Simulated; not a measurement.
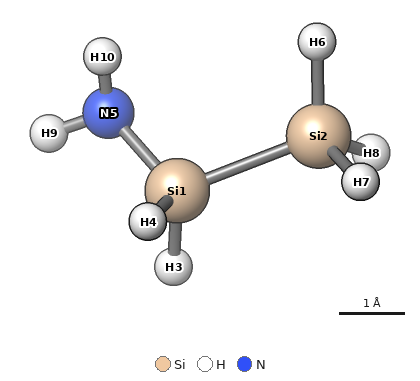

**Figure 1.** The structure as given in the input (ball-and-stick view, seen at a tilt; atoms are numbered from 1 in the order of the input). Bond lengths as drawn: H–N 1.01 Å, H–Si 1.48 to 1.49 Å, N–Si 1.75 Å and Si–Si 2.35 Å.

**Geometry relaxation, with input and output: Si2NH7**

- system: Si2NH7
- method: RKS PBE0-D4/def2-TZVP

Figures and captions count atoms from 1; the log counts them from 0 in places.

The program's output:
```
Functional definition: PBE0
  name "PBE0"
  cite "Adamo & Barone, J. Chem. Phys. 110, 6158 (1999) doi:10.1063/1.478522"
  cite "Perdew, Burke & Ernzerhof, Phys. Rev. Lett. 77, 3865 (1996) doi:10.1103/PhysRevLett.77.3865"
  parent pbe
  parameter a = 0.25
  parameter kappa = 0.804
  parameter beta = 0.06672455060314922
  exchange = (1 - a)*pbe_x(kappa = kappa, mu = beta*pi^2/3) + a*exact_x
  correlation = pbe_c(beta = beta)
999 factors; their error is unknown
mean field evaluation 1: about -17346.3889 eV, gradient 5.6e1 eV
mean field evaluation 2: about -17337.7709 eV, gradient 8.0e1 eV
mean field evaluation 4: about -17352.2310 eV, gradient 1.7e0 eV
mean field evaluation 8: about -17352.2400 eV, gradient 5.9e-2 eV
mean field evaluation 16: about -17352.3073 eV, gradient 2.1e-5 eV
mean field -17352.30725680 eV, -637.6855298713 hartree, gradient 2.2e-5 eV, S^2 0.000000; 0 other end points of the search recorded, 0 dependent functions left out
the calculation of the forces begins
reference -17352.30729091 eV, -637.6855311246 hartree; 21, 21 occupied and 126, 126 virtual orbitals, 999 factors
relax step   1: F+E_penalty+E_count = -17352.46361631 eV  Δ(F+E_penalty+E_count) = +0.000e0 eV  max|allowed force component| = 5.387e-1 eV/Å  Δτ_max = 0.0000 Å  (25 SCF iters, accepted)
these checks for a lower state are left out or cut short: starts, cluster_reference, orbital_swaps, neighbouring_geometries, increment
999 factors; their error is unknown
mean field -17352.32323616 eV, -637.6861171016 hartree, gradient 1.0e-5 eV, S^2 0.000000; 0 other end points of the search recorded, 0 dependent functions left out
[... from here on the field's lines of each further geometry are left out, up to the last ...]
relax step   2: F+E_penalty+E_count = -17352.48013767 eV  Δ(F+E_penalty+E_count) = -1.652e-2 eV  max|allowed force component| = 2.118e-1 eV/Å  Δτ_max = 0.0615 Å  (27 SCF iters, accepted)
relax step   3: F+E_penalty+E_count = -17352.48624075 eV  Δ(F+E_penalty+E_count) = -6.103e-3 eV  max|allowed force component| = 1.437e-1 eV/Å  Δτ_max = 0.0358 Å  (29 SCF iters, accepted)
relax step   4: F+E_penalty+E_count = -17352.48993240 eV  Δ(F+E_penalty+E_count) = -3.692e-3 eV  max|allowed force component| = 3.592e-1 eV/Å  Δτ_max = 0.0592 Å  (28 SCF iters, accepted)
relax step   5: F+E_penalty+E_count = -17352.49394510 eV  Δ(F+E_penalty+E_count) = -4.013e-3 eV  max|allowed force component| = 2.388e-1 eV/Å  Δτ_max = 0.0574 Å  (29 SCF iters, accepted)
relax step   6: F+E_penalty+E_count = -17352.49876029 eV  Δ(F+E_penalty+E_count) = -4.815e-3 eV  max|allowed force component| = 1.946e-2 eV/Å  Δτ_max = 0.0865 Å  (27 SCF iters, accepted)
relax step   7: F+E_penalty+E_count = -17352.49947547 eV  Δ(F+E_penalty+E_count) = -7.152e-4 eV  max|allowed force component| = 1.269e-1 eV/Å  Δτ_max = 0.1368 Å  (27 SCF iters, accepted)
relax step   8: F+E_penalty+E_count = -17352.50115983 eV  Δ(F+E_penalty+E_count) = -1.684e-3 eV  max|allowed force component| = 5.403e-2 eV/Å  Δτ_max = 0.0240 Å  (29 SCF iters, accepted)
relax step   9: F+E_penalty+E_count = -17352.50159521 eV  Δ(F+E_penalty+E_count) = -4.354e-4 eV  max|allowed force component| = 1.690e-2 eV/Å  Δτ_max = 0.0570 Å  (28 SCF iters, accepted)
relax step  10: F+E_penalty+E_count = -17352.50198330 eV  Δ(F+E_penalty+E_count) = -3.881e-4 eV  max|allowed force component| = 4.942e-3 eV/Å  Δτ_max = 0.0258 Å  (28 SCF iters, accepted)
relax step  11: F+E_penalty+E_count = -17352.50206942 eV  Δ(F+E_penalty+E_count) = -8.612e-5 eV  max|allowed force component| = 1.222e-2 eV/Å  Δτ_max = 0.0229 Å  (28 SCF iters, accepted)
relax step  12: F+E_penalty+E_count = -17352.50211071 eV  Δ(F+E_penalty+E_count) = -4.129e-5 eV  max|allowed force component| = 5.574e-3 eV/Å  Δτ_max = 0.0097 Å  (29 SCF iters, accepted)
the calculation of the forces begins
reference -17352.34467972 eV, -637.6869051381 hartree; 21, 21 occupied and 126, 126 virtual orbitals, 999 factors
relax step  13: F+E_penalty+E_count = -17352.50212126 eV  Δ(F+E_penalty+E_count) = -1.055e-5 eV  max|allowed force component| = 4.464e-3 eV/Å  Δτ_max = 0.0020 Å  (18 SCF iters, accepted)
```

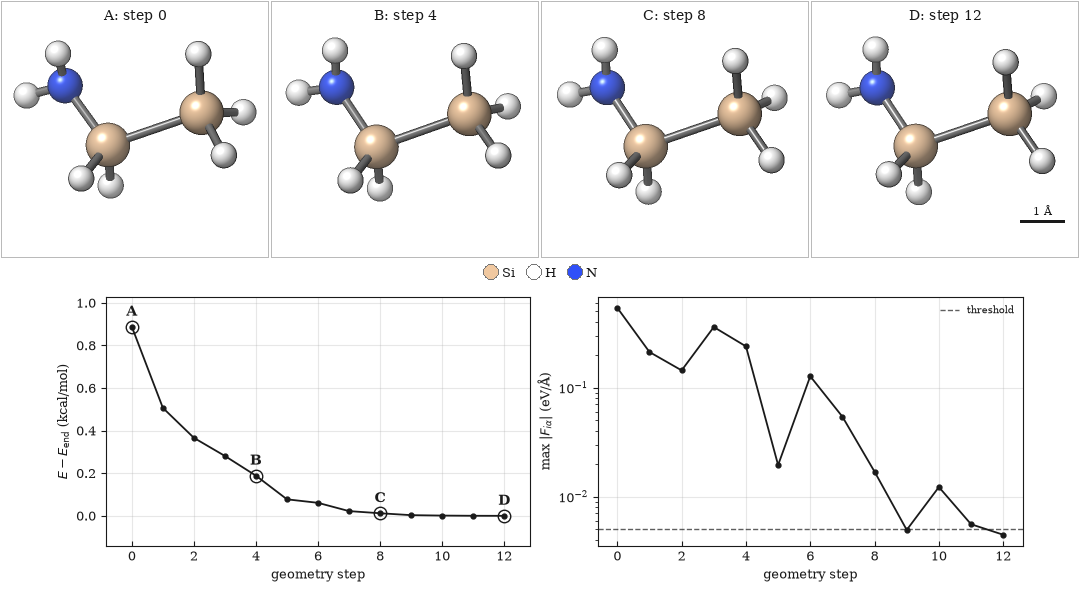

**Figure 2.** Frames of the relaxation (ball-and-stick view, seen at a tilt) above the curves, on which the letters mark them (the first geometry is step 0 here and step 1 in the log).

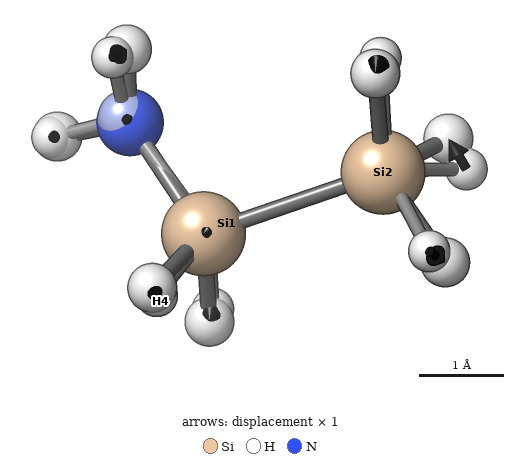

**Figure 3.** Start (faint) and end (solid) with the displacements as black arrows, at true length (ball-and-stick view, seen at a tilt). The two geometries are laid on each other by the best rigid fit. After 12 geometry steps the energy has fallen by 0.89 kcal/mol. The largest force component goes from 0.54 to 0.0045 eV/Å. The atom that moves furthest after the best rigid fit is H8 (0.43 Å). Largest moves by element: H 0.43 Å, N 0.10 Å, Si 0.09 Å. Among the contacts that change: Si1–N5 1.750 → 1.725 Å, Si1–Si2 2.347 → 2.341 Å, Si2–H8 1.483 → 1.488 Å, N5–H10 1.011 → 1.007 Å. Among the angles that change: Si1–Si2–H7 106.8° → 110.4°, Si1–N5–H9 116.5° → 119.5°, H6–Si2–H8 110.8° → 108.2°. (Atoms are counted from 1 in the order of the input.)

```
999 factors; their error is unknown
mean field -17352.34464565 eV, -637.6869038861 hartree, gradient 7.5e-5 eV, S^2 0.000000; 1 other end points of the search recorded, 0 dependent functions left out
the calculation of the forces begins
reference -17352.34467972 eV, -637.6869051381 hartree; 21, 21 occupied and 126, 126 virtual orbitals, 999 factors
Total energy: -17352.50215533 eV, -637.6926922601 hartree
Atom 0 at    -1.086264     0.354721     0.727593 Å, force     0.003860     0.001838    -0.000837 eV/Å
Atom 1 at     0.135814    -1.640167     0.645915 Å, force     0.001316     0.000438     0.000646 eV/Å
Atom 2 at    -2.314707     0.253998    -0.106589 Å, force    -0.000648     0.000040     0.000119 eV/Å
Atom 3 at    -1.547355     0.560784     2.137201 Å, force     0.000284     0.000045    -0.000090 eV/Å
Atom 4 at    -0.118538     1.620690     0.067988 Å, force    -0.004464     0.002676    -0.000323 eV/Å
Atom 5 at     1.450248    -1.461807     1.326502 Å, force    -0.001784    -0.001090    -0.001198 eV/Å
Atom 6 at    -0.602091    -2.728455     1.344261 Å, force     0.000901     0.001289    -0.000792 eV/Å
Atom 7 at     0.393794    -2.060779    -0.757564 Å, force     0.000357     0.000363     0.001425 eV/Å
Atom 8 at    -0.545248     2.505129    -0.158899 Å, force     0.001980    -0.001766    -0.000367 eV/Å
Atom 9 at     0.821989     1.755960     0.402504 Å, force    -0.001802    -0.003834     0.001417 eV/Å
Dipole moment:     0.086876     0.293563     0.036277 e Å
```

Trajectory as extended XYZ (Å, eV, eV/Å), 10 of the 13 frames kept, from step=1 to step=13:
```
10
Properties=species:S:1:pos:R:3:forces:R:3 step=1 energy=-17352.46362
Si   -1.0696    0.3261    0.6443    0.2166   0.5387  -0.2271
Si    0.1599   -1.6724    0.6028   -0.2591   0.0300   0.2441
H    -2.2059    0.2878   -0.3167   -0.0138  -0.0750   0.0269
H    -1.6581    0.5142    2.0054   -0.0245  -0.1119   0.0447
N    -0.0662    1.6671    0.1364   -0.1225  -0.2944   0.2109
H     1.5726   -1.4248    0.9903    0.0700  -0.0083  -0.0474
H    -0.4474   -2.5742    1.6253    0.0620  -0.0279  -0.0499
H     0.0865   -2.3550   -0.7114    0.0837   0.0172  -0.0813
H    -0.5404    2.5413   -0.0437    0.0017  -0.0437  -0.0300
H     0.7561    1.8499    0.6962   -0.0141  -0.0247  -0.0909
10
Properties=species:S:1:pos:R:3:forces:R:3 step=2 energy=-17352.48014
Si   -1.0912    0.3465    0.6429    0.2118   0.1515  -0.0387
Si    0.1355   -1.6521    0.6298   -0.0415  -0.0501  -0.0133
H    -2.2304    0.2791   -0.3131    0.0135   0.0117   0.0274
H    -1.6717    0.4851    2.0161   -0.0352   0.0548  -0.0211
N    -0.0605    1.6548    0.1288   -0.1963  -0.1698   0.1948
H     1.5571   -1.4010    0.9918    0.0235   0.0305   0.0284
H    -0.4323   -2.6070    1.6257    0.0110   0.0313  -0.0461
H     0.1100   -2.2982   -0.7091    0.0121  -0.0062  -0.0172
H    -0.5114    2.5417   -0.0486    0.0307  -0.0207  -0.0350
H     0.7825    1.8112    0.6647   -0.0297  -0.0329  -0.0793
10
Properties=species:S:1:pos:R:3:forces:R:3 step=4 energy=-17352.48993
Si   -1.1005    0.3378    0.6766    0.0078   0.3592  -0.0316
Si    0.1277   -1.6369    0.6334    0.1098  -0.1748  -0.0090
H    -2.2479    0.2736   -0.2668   -0.0193  -0.0093  -0.0125
H    -1.6831    0.5024    2.0435   -0.0220  -0.0135   0.0355
N    -0.0820    1.6384    0.1585   -0.2003  -0.2309  -0.0474
H     1.5334   -1.3731    1.0490    0.0171   0.0174   0.0311
H    -0.4489   -2.6411    1.5683   -0.0154  -0.0004   0.0048
H     0.1622   -2.2329   -0.7274    0.0003   0.0045  -0.0395
H    -0.4846    2.5231   -0.1024   -0.0475   0.0283  -0.0018
H     0.8113    1.7688    0.5962    0.1695   0.0197   0.0703
10
Properties=species:S:1:pos:R:3:forces:R:3 step=5 energy=-17352.49394
Si   -1.1109    0.3428    0.6871   -0.0790   0.0839   0.0286
Si    0.1291   -1.6340    0.6376    0.0694  -0.0749  -0.0299
H    -2.2628    0.2767   -0.2515   -0.0204  -0.0118  -0.0094
H    -1.6938    0.5135    2.0546    0.0012  -0.0058   0.0199
N    -0.0888    1.6216    0.1544    0.2388   0.0987   0.0303
H     1.5253   -1.3516    1.0824   -0.0214  -0.0148  -0.0002
H    -0.4494   -2.6592    1.5484   -0.0073  -0.0027  -0.0059
H     0.1839   -2.1980   -0.7399    0.0178   0.0115   0.0293
H    -0.4778    2.5162   -0.1019    0.0074  -0.0581   0.0259
H     0.8328    1.7320    0.5576   -0.2065  -0.0261  -0.0885
10
Properties=species:S:1:pos:R:3:forces:R:3 step=6 energy=-17352.49876
Si   -1.1049    0.3500    0.6962   -0.0171  -0.0089   0.0110
Si    0.1334   -1.6393    0.6406   -0.0029   0.0195  -0.0117
H    -2.2833    0.2662   -0.2095    0.0015  -0.0009   0.0065
H    -1.6484    0.5356    2.0794    0.0082  -0.0025  -0.0040
N    -0.0960    1.6232    0.1174    0.0120  -0.0047   0.0004
H     1.5083   -1.3869    1.1596   -0.0070  -0.0068   0.0054
H    -0.4987   -2.6860    1.4897   -0.0040   0.0040  -0.0052
H     0.2501   -2.1594   -0.7486    0.0108   0.0027   0.0065
H    -0.4985    2.5201   -0.1038   -0.0149  -0.0003  -0.0058
H     0.8256    1.7365    0.5080    0.0134  -0.0021  -0.0031
10
Properties=species:S:1:pos:R:3:forces:R:3 step=8 energy=-17352.50116
Si   -1.0996    0.3551    0.7146   -0.0204  -0.0033   0.0086
Si    0.1339   -1.6362    0.6448    0.0270  -0.0540  -0.0041
H    -2.3128    0.2621   -0.1440    0.0178  -0.0053   0.0050
H    -1.5928    0.5543    2.1150    0.0144  -0.0021  -0.0101
N    -0.1122    1.6211    0.0846    0.0075  -0.0172   0.0073
H     1.4743   -1.4269    1.2693   -0.0400   0.0059  -0.0171
H    -0.5563   -2.7217    1.3995    0.0042   0.0502  -0.0213
H     0.3452   -2.0972   -0.7563   -0.0039   0.0247   0.0350
H    -0.5201    2.5178   -0.1275   -0.0102  -0.0028  -0.0021
H     0.8281    1.7316    0.4289    0.0036   0.0039  -0.0013
10
Properties=species:S:1:pos:R:3:forces:R:3 step=9 energy=-17352.50160
Si   -1.0917    0.3530    0.7233    0.0126  -0.0079   0.0004
Si    0.1347   -1.6388    0.6416   -0.0154  -0.0120   0.0063
H    -2.3104    0.2658   -0.1269    0.0067  -0.0020   0.0037
H    -1.5651    0.5504    2.1299   -0.0071   0.0040   0.0003
N    -0.1091    1.6170    0.0837    0.0040   0.0169  -0.0045
H     1.4651   -1.4421    1.2847    0.0007   0.0016   0.0025
H    -0.5791   -2.7183    1.3772    0.0028  -0.0079   0.0007
H     0.3586   -2.0836   -0.7600    0.0031   0.0032  -0.0045
H    -0.5322    2.4935   -0.1776    0.0060   0.0034   0.0079
H     0.8169    1.7633    0.4531   -0.0134   0.0008  -0.0128
10
Properties=species:S:1:pos:R:3:forces:R:3 step=10 energy=-17352.50198
Si   -1.0893    0.3536    0.7247   -0.0049   0.0027  -0.0043
Si    0.1339   -1.6407    0.6440    0.0037   0.0022   0.0026
H    -2.3105    0.2605   -0.1210    0.0005  -0.0020   0.0011
H    -1.5625    0.5559    2.1309    0.0029   0.0002  -0.0005
N    -0.1130    1.6192    0.0774   -0.0023   0.0014  -0.0004
H     1.4588   -1.4468    1.2994    0.0007  -0.0037   0.0014
H    -0.5850   -2.7254    1.3672   -0.0010   0.0016  -0.0022
H     0.3708   -2.0754   -0.7589   -0.0004   0.0011   0.0009
H    -0.5366    2.5014   -0.1630   -0.0024   0.0002   0.0012
H     0.8210    1.7578    0.4281    0.0031  -0.0037   0.0003
10
Properties=species:S:1:pos:R:3:forces:R:3 step=12 energy=-17352.50211
Si   -1.0864    0.3548    0.7277    0.0041   0.0047  -0.0034
Si    0.1356   -1.6402    0.6459    0.0055  -0.0044   0.0021
H    -2.3140    0.2540   -0.1077   -0.0009   0.0001   0.0011
H    -1.5489    0.5610    2.1369    0.0019  -0.0007  -0.0018
N    -0.1184    1.6211    0.0685   -0.0050   0.0036   0.0011
H     1.4510   -1.4615    1.3252   -0.0056  -0.0011  -0.0033
H    -0.6010   -2.7289    1.3455    0.0016   0.0054  -0.0019
H     0.3924   -2.0622   -0.7576   -0.0004   0.0032   0.0042
H    -0.5450    2.5057   -0.1582    0.0023  -0.0053   0.0002
H     0.8222    1.7564    0.4028   -0.0034  -0.0054   0.0018
10
Properties=species:S:1:pos:R:3:forces:R:3 step=13 energy=-17352.50212
Si   -1.0863    0.3547    0.7276    0.0039   0.0018  -0.0008
Si    0.1358   -1.6402    0.6459    0.0013   0.0004   0.0006
H    -2.3147    0.2540   -0.1066   -0.0006   0.0000   0.0001
H    -1.5474    0.5608    2.1372    0.0003   0.0000  -0.0001
N    -0.1185    1.6207    0.0680   -0.0045   0.0027  -0.0003
H     1.4502   -1.4618    1.3265   -0.0018  -0.0011  -0.0012
H    -0.6021   -2.7285    1.3443    0.0009   0.0013  -0.0008
H     0.3938   -2.0608   -0.7576    0.0004   0.0004   0.0014
H    -0.5452    2.5051   -0.1589    0.0020  -0.0018  -0.0004
H     0.8220    1.7560    0.4025   -0.0018  -0.0038   0.0014
```

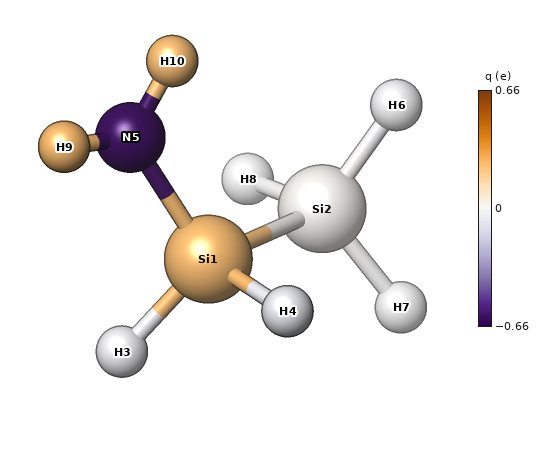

**Figure 4.** Mulliken charges, as the colour of each atom (ball-and-stick view, seen at an oblique angle; atoms are numbered from 1 in the order of the input; Mulliken charges depend strongly on the basis). By element: Si +0.01 to +0.26, H −0.05 to +0.24 and N −0.63 e.

This output came from the following input.

The input:
```yaml
crystal:
  periodic: [false, false, false]
  atoms:
    - {symbol: Si, position_ang: [-1.069550, 0.326055, 0.644266]}
    - {symbol: Si, position_ang: [0.159929, -1.672369, 0.602830]}
    - {symbol: H, position_ang: [-2.205879, 0.287823, -0.316665]}
    - {symbol: H, position_ang: [-1.658116, 0.514210, 2.005424]}
    - {symbol: N, position_ang: [-0.066210, 1.667097, 0.136394]}
    - {symbol: H, position_ang: [1.572603, -1.424813, 0.990302]}
    - {symbol: H, position_ang: [-0.447383, -2.574167, 1.625272]}
    - {symbol: H, position_ang: [0.086526, -2.354966, -0.711421]}
    - {symbol: H, position_ang: [-0.540369, 2.541328, -0.043671]}
    - {symbol: H, position_ang: [0.756090, 1.849876, 0.696181]}
basis:
  gaussian: {orbitals: def2-TZVP}
hamiltonian: {xc: pbe0, dispersion: d4}
relax: {f_tol: 0.005, max_steps: 200}
```

Run as:
```bash
dft run in.yaml --threads 8 --pin off --events-out ev --progress --plain --max-ram 19148MiB
```

Results in brief:

```tsv
quantity	value
outcome	converged
total energy	−17352.5022 eV
mean-field energy	−17352.3447 eV
dispersion energy	−0.1575 eV
SCF solution under orbital rotations	stable
largest force (length of the vector) at the end	0.005 eV/Å
dipole moment	1.48 D
hardware	8 threads of Arm Neoverse V2, 23 GiB of memory available, shared host
wall time	10 s (CPU time 65 s)
peak memory	0.6 GiB
```
